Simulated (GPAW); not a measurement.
# O K edges of 6 compounds: what sets the onset?

Does the rising O K edge follow the band gap or the bond length? All spectra come from one set-up (GPAW, PBE (with +U on some cations), full core hole (charged cell), supercells with 5.9 to 6.9 Å between holes, Gaussian full width 0.9 eV up to 4 eV, rising linearly to 3.5 eV at 25 eV).

The database entry behind the starting cell differs from later determinations by our own check (about 0.5 % short), so it need not match the best structure at ambient conditions.

**1. The compounds, by rising edge**

| crystal | nearest neighbours | gap on the mesh (eV) | own zero (eV) | rising edge (eV) | area from −2 to 6 eV about the zero | first maximum above the zero (eV) |
| --- | --- | --- | --- | --- | --- | --- |
| BaTiO3 (Pm-3m) | 2 Ti at 2.00 Å | 2.34 | 529.1 | 529.8 | 6.3 | 1.4 |
| ZrO2 (Cubic zirconia, Fm-3m) | 4 Zr at 2.20 Å | 3.36 | 530.6 | 530.6 | 8.0 | 0.6 |
| NiO (Fm-3m) | 6 Ni at 2.09 Å | 3.24 | 530.2 | 531.9 | 7.1 | 2.3 |
| Ga2O3 (C2/m) | 2 Ga at 1.83 Å and 1 Ga at 1.94 Å | 2.40 | 529.9 | 532.2 | 7.2 | 3.8 |
| Li2O (Fm-3m) | 8 Li at 2.00 Å | 5.06 | 531.2 | 532.3 | 5.9 | 2.3 |
| MgO (Periclase, Fm-3m) | 6 Mg at 2.11 Å | 4.74 | 531.2 | 533.8 | 7.6 | 4.7 |

The rising edge is where the scaled intensity first reaches 0.6 (total-energy differences plus the lowest empty eigenvalue of the charged cell, less 8.9 eV, the free-atom term for the hole's spin; none where the hole was spin-polarised). Curves have a mean of 1 over their first 20 eV.

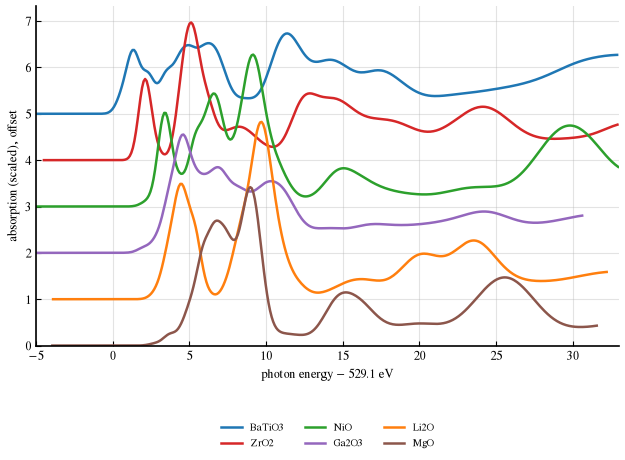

The O K edges, lowest rising edge at the top.

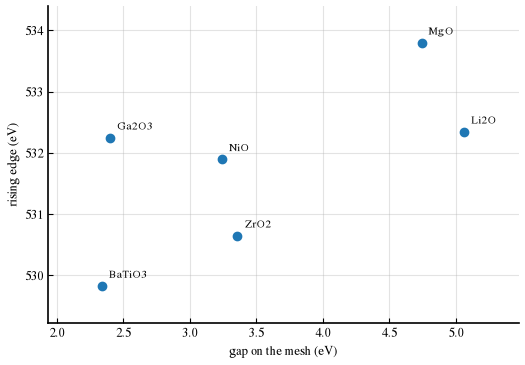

Rising edge against the computed gap.

**2. Reading**

The rising edge spans 4.0 eV, from BaTiO3 (Pm-3m) to MgO (Periclase, Fm-3m). Its correlation with the gap is moderate (r = +0.66, slope +0.80 eV per eV), and that with the nearest distance weak (r = -0.09). The zeros themselves follow the gap with a slope of +0.65 (r = +0.92). The curves also reach 0.6 at different heights above their zeros (0.0 to 2.6 eV), depending on how much absorber p character the lowest empty bands hold. Predicting each rising edge from a line through the other rows misses by 1.4 eV on average, against 1.2 eV for the others' mean, so the gap is little or no better a guide than the mean. Farthest from the straight line in the gap is Ga2O3 (C2/m) (+1.3 eV). With 6 compounds this is a sample, not a law.

The hole lies in one spin channel, while the script sums the empty states of both and takes the lower zero; where the two channels are split, this blurs and shifts the curve. The spins start antiferromagnetically in a simple order, which needn't be the measured one; gap and edge can depend on it. Lifetime broadening is put in by hand, and intensities beyond about 20 eV depend on it. Meshes are coarse enough for small ripples in BaTiO3 (Pm-3m), ZrO2 (Cubic zirconia, Fm-3m), NiO (Fm-3m), Ga2O3 (C2/m), Li2O (Fm-3m) and MgO (Periclase, Fm-3m). Some cells keep the holes under 6.5 Å apart, so shapes are probably not fully converged. Ga2O3 (C2/m) has several inequivalent sites of the absorber; only the listed one is shown, while a measurement adds them all. The structures are entries of the Crystallography Open Database, used as given.

Wall times in the study that this comes from, which may hold more runs than are used here (GPAW, cutoff 500 eV), on shared hosts:

| run | level | formula | atoms | k-mesh | spectrum's k-mesh | empty bands | core hole | hardware | runs | wall time |
| --- | --- | --- | --- | --- | --- | --- | --- | --- | --- | --- |
| SCF | PBE | Li2O | 3 to 24 | 4×4×4 to 9×9×9 | – | – | – | 4 MPI ranks of Arm Neoverse V2 | 3 | 3.2 to 17 s each |
| core-level spectrum | PBE | Li2O | 24 | 4×4×4 | 4×4×4 | 119 | FCH | 4 MPI ranks of Arm Neoverse V2 | 1 | 61 s |
| SCF | PBE+U, spin-polarised | NiO | 4 to 16 | 3×3×3 to 10×10×10 | – | – | – | 2 MPI ranks of Intel Xeon 6975P-C (Granite Rapids) | 2 | 76 s to 2.1 min each |
| core-level spectrum | PBE+U, spin-polarised | NiO | 16 | 3×3×3 | 4×4×4 | 129 | FCH | 2 MPI ranks of Intel Xeon 6975P-C (Granite Rapids) | 1 | 4.5 min |
| SCF | PBE | Ga2O3 | 10 to 30 | 3×3×3 to 8×8×5 | – | – | – | 4 MPI ranks of Arm Neoverse V1 | 2 | 92 s to 2 min each |
| core-level spectrum | PBE | Ga2O3 | 30 | 3×3×3 | 4×3×3 | 189 | FCH | 4 MPI ranks of Arm Neoverse V1 | 1 | 7.2 min |
| SCF | PBE | ZrO2 | 3 to 18 | 3×4×4 to 8×8×8 | – | – | – | 4 MPI ranks of Intel Xeon Platinum 8559C (Emerald Rapids) | 6 | 5.6 s to 2.3 min each |
| core-level spectrum | PBE | ZrO2 | 18 | 3×4×4 | 4×5×5 | 149 | FCH | 4 MPI ranks of Intel Xeon Platinum 8559C (Emerald Rapids) | 1 | 4 min |
| SCF | PBE+U | BaTiO3 | 5 to 20 | 3×3×3 to 6×6×6 | – | – | – | 4 MPI ranks of Arm Neoverse V2 | 2 | 13 to 50 s each |
| core-level spectrum | PBE+U | BaTiO3 | 20 | 3×3×3 | 3×3×3 | 176 | FCH | 4 MPI ranks of Arm Neoverse V2 | 1 | 2.6 min |
| SCF | PBE | MgO | 2 to 16 | 4×4×4 to 10×10×10 | – | – | – | 1 thread of Arm Neoverse V2 | 2 | 5.1 to 72 s each |
| core-level spectrum | PBE | MgO | 16 | 4×4×4 | 5×5×5 | 92 | FCH | 1 thread of Arm Neoverse V2 | 1 | 3.7 min |

[Hosts, paths, dates, database ids (printed as entryN), source tags and the programs' standing remarks are cut or masked in the printed files.]
